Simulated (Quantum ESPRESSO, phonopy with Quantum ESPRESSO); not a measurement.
# BAs (F-43m): thermal conductivity from displaced supercells, part 5 of 5

How well does the lattice of BAs conduct heat, and how do the transport settings change the answer?

What experiment has found for this phase:
- thermal conductivity 1160 W/m/K near room temperature (given in “Boron isotope effect on the thermal conductivity of boron arsenide single crystals”, 2019, arxiv:1910.02152)
- thermal conductivity 1000 W/m/K near room temperature (given in “Thermal expansion coefficient and lattice anharmonicity of cubic boron arsenide”, 2019, arxiv:1903.01668)

Quantum ESPRESSO 7.5; DFT LDA, scalar-relativistic, plane waves, GBRV ultrasoft pseudopotentials.

So far. Step 4 (Ground state at this cell): On a basis chosen for the relaxed cell the pressure is 0.002 GPa, small enough for phonons. Step 5 (Born charges and dielectric tensor): The Born charges sum to zero within 0.0044 e; the rest is removed before use. Acoustic frequencies in this log differ from zero by the error of the sum rule, which ph.x does not impose.

**6. Forces on a displaced cell**

System of this step: BAs. The cell holds 54 atoms: 27 B and 27 As. Cell: a = 10.072 Å, b = 10.072 Å, c = 10.072 Å, α = 60.0°, β = 60.0°, γ = 60.0°. It derives from BAs, repeated 3×3×3.

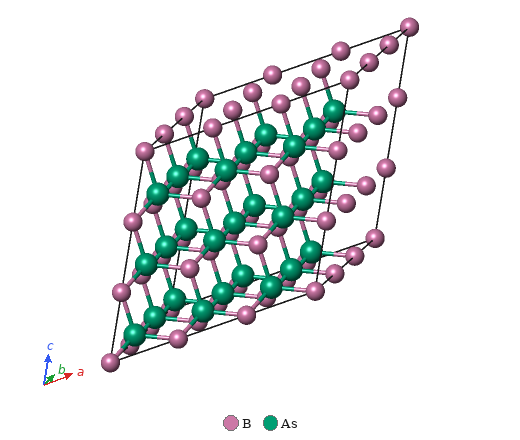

The cell of this step (boron pink, arsenic teal). Bonds to atoms that aren't drawn are left out. Some periodic images of atoms are drawn too.

The input, disp-00001.in:

```
 &control
    calculation='scf',
    prefix='x',
    outdir='./tmp',
    pseudo_dir='./pseudo',
    tprnfor=.true.,
    disk_io='none',
 /
 &system
    ibrav=0,
    nat=54,
    ntyp=2,
    ecutwfc=40.0,
    ecutrho=240.0,
    occupations='fixed',
    nbnd=110,
 /
 &electrons
    conv_thr=1.0d-11,
    mixing_beta=0.7,
    electron_maxstep=100,
 /
ATOMIC_SPECIES
 B      10.8100  B.upf
 As     74.9216  As.upf
CELL_PARAMETERS angstrom
     0.000000000    7.122000000    7.122000000
     7.122000000    0.000000000    7.122000000
     7.122000000    7.122000000    0.000000000
ATOMIC_POSITIONS crystal
 B      0.001985697   0.000000000   0.000000000
 B      0.333333333   0.000000000   0.000000000
 B      0.666666667   0.000000000   0.000000000
 B      0.000000000   0.333333333   0.000000000
 B      0.333333333   0.333333333   0.000000000
 B      0.666666667   0.333333333   0.000000000
 B      0.000000000   0.666666667   0.000000000
 B      0.333333333   0.666666667   0.000000000
 B      0.666666667   0.666666667   0.000000000
 B      0.000000000   0.000000000   0.333333333
 B      0.333333333   0.000000000   0.333333333
 B      0.666666667   0.000000000   0.333333333
 B      0.000000000   0.333333333   0.333333333
 B      0.333333333   0.333333333   0.333333333
 B      0.666666667   0.333333333   0.333333333
 B      0.000000000   0.666666667   0.333333333
 B      0.333333333   0.666666667   0.333333333
 B      0.666666667   0.666666667   0.333333333
 B      0.000000000   0.000000000   0.666666667
 B      0.333333333   0.000000000   0.666666667
 B      0.666666667   0.000000000   0.666666667
 B      0.000000000   0.333333333   0.666666667
 B      0.333333333   0.333333333   0.666666667
 B      0.666666667   0.333333333   0.666666667
 B      0.000000000   0.666666667   0.666666667
 B      0.333333333   0.666666667   0.666666667
 B      0.666666667   0.666666667   0.666666667
 As     0.083333333   0.083333333   0.083333333
 As     0.416666667   0.083333333   0.083333333
 As     0.750000000   0.083333333   0.083333333
 As     0.083333333   0.416666667   0.083333333
 As     0.416666667   0.416666667   0.083333333
 As     0.750000000   0.416666667   0.083333333
 As     0.083333333   0.750000000   0.083333333
 As     0.416666667   0.750000000   0.083333333
 As     0.750000000   0.750000000   0.083333333
 As     0.083333333   0.083333333   0.416666667
 As     0.416666667   0.083333333   0.416666667
 As     0.750000000   0.083333333   0.416666667
 As     0.083333333   0.416666667   0.416666667
 As     0.416666667   0.416666667   0.416666667
 As     0.750000000   0.416666667   0.416666667
 As     0.083333333   0.750000000   0.416666667
 As     0.416666667   0.750000000   0.416666667
 As     0.750000000   0.750000000   0.416666667
 As     0.083333333   0.083333333   0.750000000
 As     0.416666667   0.083333333   0.750000000
 As     0.750000000   0.083333333   0.750000000
 As     0.083333333   0.416666667   0.750000000
 As     0.416666667   0.416666667   0.750000000
 As     0.750000000   0.416666667   0.750000000
 As     0.083333333   0.750000000   0.750000000
 As     0.416666667   0.750000000   0.750000000
 As     0.750000000   0.750000000   0.750000000
K_POINTS automatic
 3 3 3 0 0 0
```

Command:

```console
$ OMP_NUM_THREADS=1 mpirun -n 4 pw.x -nk 4 -in disp-00001.in > disp-00001.out
```

Log:

```text
[banner, memory and clock lines left out]
Program PWSCF v.7.5

     Message from routine setup:
     using ibrav=0 with symmetry is DISCOURAGED, use correct ibrav instead

     G-vector sticks info

     bravais-lattice index     =            0
     lattice parameter (alat)  =      19.0334  a.u.
     unit-cell volume          =    4875.6498 (a.u.)^3
     number of atoms/cell      =           54
     number of atomic types    =            2
     number of electrons       =       216.00
     number of Kohn-Sham states=          110
     kinetic-energy cutoff     =      40.0000  Ry
     charge density cutoff     =     240.0000  Ry
     scf convergence threshold =      1.0E-11
     mixing beta               =       0.7000
     number of iterations used =            8  plain     mixing
     Exchange-correlation= SLA  PZ   NOGX NOGC
                           (   1   1   0   0   0   0   0)

     celldm(1)=  19.033376  celldm(2)=   0.000000  celldm(3)=   0.000000
     celldm(4)=   0.000000  celldm(5)=   0.000000  celldm(6)=   0.000000

     crystal axes: (cart. coord. in units of alat)
               a(1) = (   0.000000   0.707107   0.707107 )
               a(2) = (   0.707107   0.000000   0.707107 )
               a(3) = (   0.707107   0.707107   0.000000 )

     reciprocal axes: (cart. coord. in units 2 pi/alat)
               b(1) = ( -0.707107  0.707107  0.707107 )
               b(2) = (  0.707107 -0.707107  0.707107 )
               b(3) = (  0.707107  0.707107 -0.707107 )

     PseudoPot. # 1 for B  read from file:
     ./pseudo/B.upf
     Pseudo is Ultrasoft + core correction, Zval =  3.0
     Using radial grid of  781 points,  4 beta functions with:
                l(1) =   0
                l(2) =   0
                l(3) =   1
                l(4) =   1
     Q(r) pseudized with  8 coefficients,  rinner =    1.100   1.100   1.100

     PseudoPot. # 2 for As read from file:
     ./pseudo/As.upf
     Pseudo is Ultrasoft + core correction, Zval =  5.0
     Using radial grid of  875 points,  6 beta functions with:
                l(1) =   0
                l(2) =   0
                l(3) =   1
                l(4) =   1
                l(5) =   2
                l(6) =   2
     Q(r) pseudized with  8 coefficients,  rinner =    1.300   1.300   1.300
                                                       1.300   1.300

     atomic species   valence    mass     pseudopotential
     B                 3.00    10.81000     B ( 1.00)
     As                5.00    74.92160     As( 1.00)

      2 Sym. Ops. (no inversion) found

   Cartesian axes

     site n.     atom                  positions (alat units)
         1        B      tau(   1) = (   0.0000000   0.0014041   0.0014041  )
         2        B      tau(   2) = (   0.0000000   0.2357023   0.2357023  )
         3        B      tau(   3) = (   0.0000000   0.4714045   0.4714045  )
         4        B      tau(   4) = (   0.2357023   0.0000000   0.2357023  )
         5        B      tau(   5) = (   0.2357023   0.2357023   0.4714045  )
         6        B      tau(   6) = (   0.2357023   0.4714045   0.7071068  )
         7        B      tau(   7) = (   0.4714045   0.0000000   0.4714045  )
         8        B      tau(   8) = (   0.4714045   0.2357023   0.7071068  )
         9        B      tau(   9) = (   0.4714045   0.4714045   0.9428090  )
        10        B      tau(  10) = (   0.2357023   0.2357023   0.0000000  )
[...]
23        B      tau(  23) = (   0.7071068   0.7071068   0.4714045  )
        24        B      tau(  24) = (   0.7071068   0.9428090   0.7071068  )
        25        B      tau(  25) = (   0.9428090   0.4714045   0.4714045  )
        26        B      tau(  26) = (   0.9428090   0.7071068   0.7071068  )
        27        B      tau(  27) = (   0.9428090   0.9428090   0.9428090  )
        28        As     tau(  28) = (   0.1178511   0.1178511   0.1178511  )
        29        As     tau(  29) = (   0.1178511   0.3535534   0.3535534  )
        30        As     tau(  30) = (   0.1178511   0.5892557   0.5892557  )
        31        As     tau(  31) = (   0.3535534   0.1178511   0.3535534  )
        32        As     tau(  32) = (   0.3535534   0.3535534   0.5892557  )
        33        As     tau(  33) = (   0.3535534   0.5892557   0.8249579  )
        34        As     tau(  34) = (   0.5892557   0.1178511   0.5892557  )
        35        As     tau(  35) = (   0.5892557   0.3535534   0.8249579  )
        36        As     tau(  36) = (   0.5892557   0.5892557   1.0606602  )
        37        As     tau(  37) = (   0.3535534   0.3535534   0.1178511  )
[...]
50        As     tau(  50) = (   0.8249579   0.8249579   0.5892557  )
        51        As     tau(  51) = (   0.8249579   1.0606602   0.8249579  )
        52        As     tau(  52) = (   1.0606602   0.5892557   0.5892557  )
        53        As     tau(  53) = (   1.0606602   0.8249579   0.8249579  )
        54        As     tau(  54) = (   1.0606602   1.0606602   1.0606602  )

     number of k points=    10
                       cart. coord. in units 2pi/alat
        k(    1) = (   0.0000000   0.0000000   0.0000000), wk =   0.0740741
        k(    2) = (   0.2357023   0.2357023  -0.2357023), wk =   0.2962963
[...]
Davidson diagonalization with overlap
     ethr =  4.88E-10,  avg # of iterations =  5.2

     total energy              =   -1247.19027323 Ry
     estimated scf accuracy    <       0.00000919 Ry

     iteration # 11     ecut=    40.00 Ry     beta= 0.70
     Davidson diagonalization with overlap
     ethr =  4.88E-10,  avg # of iterations =  5.1

     total energy              =   -1247.19027469 Ry
     estimated scf accuracy    <       0.00000015 Ry

     iteration # 12     ecut=    40.00 Ry     beta= 0.70
     Davidson diagonalization with overlap
     ethr =  6.88E-11,  avg # of iterations =  4.0

     total energy              =   -1247.19027467 Ry
     estimated scf accuracy    <       0.00000010 Ry

     iteration # 13     ecut=    40.00 Ry     beta= 0.70
     Davidson diagonalization with overlap
     ethr =  4.64E-11,  avg # of iterations =  3.3

     total energy              =   -1247.19027469 Ry
     estimated scf accuracy    <          3.4E-09 Ry

     iteration # 14     ecut=    40.00 Ry     beta= 0.70
     Davidson diagonalization with overlap
     ethr =  1.55E-12,  avg # of iterations =  6.3

     total energy              =   -1247.19027470 Ry
     estimated scf accuracy    <          3.0E-09 Ry

     iteration # 15     ecut=    40.00 Ry     beta= 0.70
     Davidson diagonalization with overlap
     ethr =  1.40E-12,  avg # of iterations =  2.0

     total energy              =   -1247.19027470 Ry
     estimated scf accuracy    <          5.6E-10 Ry

     iteration # 16     ecut=    40.00 Ry     beta= 0.70
     Davidson diagonalization with overlap
     ethr =  2.58E-13,  avg # of iterations =  3.9

     total energy              =   -1247.19027470 Ry
     estimated scf accuracy    <          4.3E-11 Ry

     iteration # 17     ecut=    40.00 Ry     beta= 0.70
     Davidson diagonalization with overlap
     ethr =  1.00E-13,  avg # of iterations =  3.8

     End of self-consistent calculation

          k = 0.0000 0.0000 0.0000 ( 20827 PWs)   bands (ev):

    -6.9463  -5.2108  -5.2046  -5.2039  -5.2039  -5.2039  -5.2039  -5.2032
    -5.1972  -4.5845  -4.5792  -4.5792  -4.5792  -4.5792  -4.5740  -3.0947
    -3.0840  -3.0835  -3.0829  -3.0828  -3.0825  -3.0825  -3.0822  -3.0821
    -3.0816  -3.0810  -3.0706   0.7435   0.7503   0.7510   0.7514   0.7518
     0.7525   0.7525   0.7533   0.7536   0.7541   0.7547   0.7614   1.7962
     1.7995   1.8023   1.8024   1.8024   1.8024   1.8051   1.8083   2.3930
     2.3939   2.3977   2.3985   2.3989   2.3993   2.3993   2.3997   2.4002
     2.4009   2.4046   2.4055   2.6749   2.6790   2.6799   2.6800   2.6808
     2.6852   5.0914   5.0984   5.0992   5.0997   5.1000   5.1000   5.1000
     5.1000   5.1003   5.1008   5.1015   5.1082   5.5065   5.5107   5.5141
[...]
7.1010   8.6107   8.6160   8.6214   9.8234   9.8277

          k = 0.2357 0.2357-0.2357 ( 20866 PWs)   bands (ev):

[...]
7.5967   7.6037   8.2448   8.2525  10.2079  10.2161

          k = 0.4714 0.0000-0.0000 ( 20831 PWs)   bands (ev):

[...]
7.6352   7.6376   7.6379   7.6400   9.7627  10.3554

          k =-0.0000-0.4714 0.4714 ( 20809 PWs)   bands (ev):

[...]
7.0081   7.2714   7.2716   8.2382  10.0960  11.0981

          k =-0.2357 0.2357 0.2357 ( 20866 PWs)   bands (ev):

[...]
7.5970   7.6011   8.2445   8.2489  10.2092  10.2131

          k = 0.2357 0.2357 0.2357 ( 20866 PWs)   bands (ev):

[...]
7.5993   7.6034   8.2482   8.2528  10.2107  10.2136

          k = 0.0000 0.4714-0.0000 ( 20831 PWs)   bands (ev):

[...]
7.6326   7.6372   7.6379   7.6448   9.7627  10.3554

          k = 0.0000-0.4714-0.4714 ( 20809 PWs)   bands (ev):

[...]
7.0082   7.2674   7.2756   8.2381  10.0962  11.0686

          k =-0.4714 0.0000-0.4714 ( 20809 PWs)   bands (ev):

[...]
7.0107   7.2676   7.2725   8.2415  10.0978  11.0961

          k = 0.4714 0.0000-0.4714 ( 20809 PWs)   bands (ev):

[...]
4.0989   4.3767   4.3792   4.3807   4.3835   4.5123   4.5151   4.5660
     4.5668   4.5676   4.5751   4.5909   4.7449   4.7459   4.7474   4.7493
     5.1634   5.1677   5.2958   5.2969   5.5169   5.5212   5.6126   5.6148
     5.7964   5.8016   5.8032   5.8043   5.8113   6.2879   6.2918   6.2931
     6.2951   6.4995   6.5043   6.6770   6.9156   6.9220   6.9413   6.9474
     7.0060   7.2703   7.2754   8.2348  10.0946  11.0739

     highest occupied, lowest unoccupied level (ev):     8.6214    9.7627

!    total energy              =   -1247.19027470 Ry
     estimated scf accuracy    <          9.0E-12 Ry

     The total energy is the sum of the following terms:
     one-electron contribution =     183.52465807 Ry
     hartree contribution      =      33.23306324 Ry
     xc contribution           =    -922.45922502 Ry
     ewald contribution        =    -541.48877099 Ry

     convergence has been achieved in  17 iterations

     Forces acting on atoms (cartesian axes, Ry/au):

     atom    1 type  1   force =    -0.00036129   -0.00950973   -0.00950973
     atom    2 type  1   force =     0.00022617    0.00031385    0.00031385
     atom    3 type  1   force =    -0.00022233    0.00029884    0.00029884
     atom    4 type  1   force =     0.00004978   -0.00022138    0.00003536
     atom    5 type  1   force =    -0.00000019    0.00003093    0.00003064
     atom    6 type  1   force =    -0.00004798    0.00003088   -0.00022126
     atom    7 type  1   force =     0.00027126   -0.00044756    0.00025708
     atom    8 type  1   force =    -0.00027513    0.00025772   -0.00044388
     atom    9 type  1   force =    -0.00000025    0.00003079    0.00003079
     atom   10 type  1   force =     0.00004978    0.00003536   -0.00022138
[...]
atom   50 type  2   force =     0.00000010   -0.00001347   -0.00001389
     atom   51 type  2   force =     0.00006204    0.00002089   -0.00001607
     atom   52 type  2   force =    -0.00008300   -0.00001356   -0.00001356
     atom   53 type  2   force =     0.00008185   -0.00001334   -0.00001334
     atom   54 type  2   force =     0.00000004   -0.00002396   -0.00002396

     Total force =     0.015893     Total SCF correction =     0.000002
     Message from routine punch:
     Nothing written, as per user request (disk_io='none')
```

Run time: 22 min. Hardware: 4 MPI ranks of Arm Neoverse N1, shared host.

This step gave:

* gap on the k-mesh: 1.141 eV

At this level the gap is 1.14 eV on the k-mesh of the self-consistent run, which can miss the band edges.

**7. Harmonic phonons by phonopy**

This step: DFT LDA, scalar-relativistic, plane waves, GBRV ultrasoft pseudopotentials (phonopy with Quantum ESPRESSO 4.10.0 / 7.5).

Run time: 24 min. Hardware: 8 threads.

This step gave:

```
point group                              : -43m
highest frequency                        : 736.9 cm⁻¹
Debye temperature from the second moment : 936 K
lowest frequency on the path             : 0 cm⁻¹
zero-point energy                        : 0.1648 eV/cell
Γ frequencies                            : 0, 0, 0, 702.1, 702.1, 702.1 cm⁻¹ (negative: imaginary)
```

Phonopy, LO-TO term from ph.x's tensors. The phonon branches at the labelled points (cm⁻¹):

| point | branch 1 | branch 2 | branch 3 | branch 4 | branch 5 | branch 6 |
| --- | --- | --- | --- | --- | --- | --- |
| Γ | 0 | 0 | 0 | 702 | 702 | 706 |
| X | 189 | 189 | 319 | 629 | 629 | 737 |
| U | 186 | 244 | 290 | 632 | 642 | 723 |
| jump to K | 186 | 244 | 290 | 632 | 642 | 723 |
| Γ | 0 | 0 | 0 | 702 | 702 | 706 |
| L | 138 | 138 | 311 | 674 | 674 | 710 |
| W | 214 | 250 | 274 | 628 | 646 | 718 |
| X | 189 | 189 | 319 | 629 | 629 | 737 |

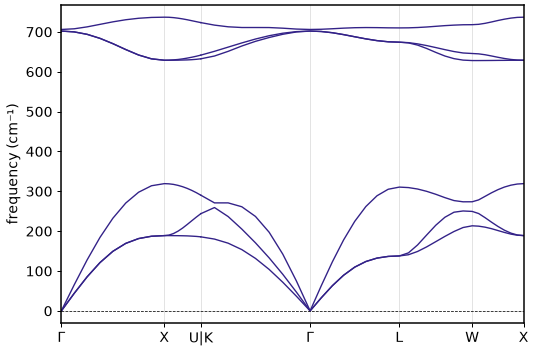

Phonon branches along the path.

The modes has structure finer than the step of the table below, so its rows give means over 50 cm⁻¹, whole bins alone (the curve runs from -10 to 769 cm⁻¹). Peaks (cm⁻¹: height): As 186.0: 0.0236, 283.9: 0.0227, 671.0: 0.00309; B 661.2: 0.0346, 715.1: 0.0467.

Phonopy on the run's constants, 21x21x21 mesh, Gaussian sigma 5.6 cm⁻¹. Modes against wavenumber; means over each step; values in 1/cm⁻¹/cell:

| wavenumber (cm⁻¹) | As | B |
| --- | --- | --- |
| 50 | 5.6e-4 | 7.7e-5 |
| 100 | 0.00301 | 3.8e-4 |
| 150 | 0.0138 | 0.00143 |
| 200 | 0.0168 | 0.00129 |
| 250 | 0.00977 | 4.5e-4 |
| 300 | 0.0122 | 1.7e-4 |
| 350 | 2.2e-5 | 0 |
| 400 | 0 | 0 |
| 450 | 0 | 0 |
| 500 | 0 | 0 |
| 550 | 0 | 0 |
| 600 | 4.4e-5 | 6.8e-4 |
| 650 | 0.00202 | 0.0287 |
| 700 | 0.00162 | 0.0230 |

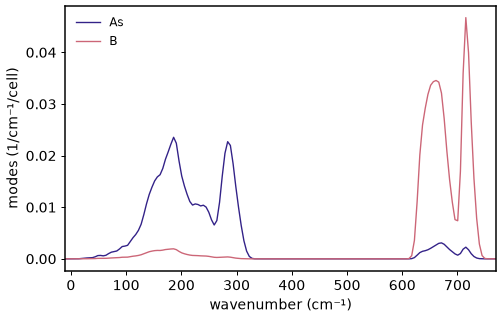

Modes against wavenumber.

Harmonic. Thermo, by row:

| T (K) | F_vib (meV/atom) | S (J/mol-atom/K) | C_V (J/mol-atom/K) |
| --- | --- | --- | --- |
| 0 | 82.41 | 0 | 0 |
| 50 | 82.34 | 0.561 | 1.789 |
| 100 | 81.4 | 3.291 | 6.447 |
| 150 | 78.85 | 6.568 | 9.798 |
| 200 | 74.61 | 9.78 | 12.61 |
| 250 | 68.74 | 12.86 | 15.01 |
| 300 | 61.31 | 15.78 | 16.95 |
| 350 | 52.42 | 18.51 | 18.46 |
| 400 | 42.16 | 21.05 | 19.63 |
| 450 | 30.63 | 23.42 | 20.53 |
| 500 | 17.92 | 25.62 | 21.24 |
| 550 | 4.1 | 27.67 | 21.8 |
| 600 | -10.74 | 29.59 | 22.24 |
| 650 | -26.54 | 31.38 | 22.6 |
| 700 | -43.25 | 33.07 | 22.9 |
| 750 | -60.8 | 34.66 | 23.14 |
| 800 | -79.15 | 36.16 | 23.34 |
| 850 | -98.26 | 37.58 | 23.52 |
| 900 | -118.1 | 38.93 | 23.66 |
| 950 | -138.6 | 40.21 | 23.79 |
| 1000 | -159.8 | 41.43 | 23.89 |

No LO-TO term. The modes at Γ (shares of kinetic energy by element, %):

| mode | frequency (cm⁻¹) | symmetry | B % | As % |
| --- | --- | --- | --- | --- |
| 1 | 0.0 | T2 | 13 | 87 |
| 2 | 0.0 | T2 | 13 | 87 |
| 3 | 0.0 | T2 | 13 | 87 |
| 4 | 702.1 | T2 | 87 | 13 |
| 5 | 702.1 | T2 | 87 | 13 |
| 6 | 702.1 | T2 | 87 | 13 |

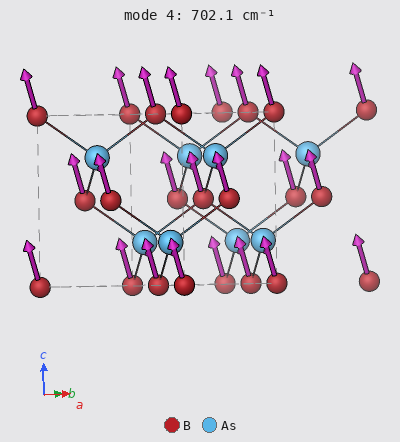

Displacement patterns of mode 4 at Γ; arrows are exaggerated. Bonds to atoms that aren't drawn are left out. 1×2×1 conventional cells are drawn. Some periodic images of atoms are drawn too.

No mode is imaginary beyond numerical noise along the path.

The time given is that of the 2 pw.x runs on displaced cells behind this step.

**8. What came out**

```json
{
  "κ at 300 K": "not obtained"
}
```

**Reading.** The third-order batch did not finish on sound settings.

[Logs are printed without paths, hosts, clocks, repeated set-up lines and the standing remarks that a program may print on its own settings, such as how far it seeks lower states.]

[Hosts, paths, dates, database ids (printed as entryN), source tags and the programs' standing remarks are cut or masked in the printed files.]

[A step with changed settings may run another functional than the one named; its input shows which.]

[Of the runs on displaced cells, only some may be shown.]
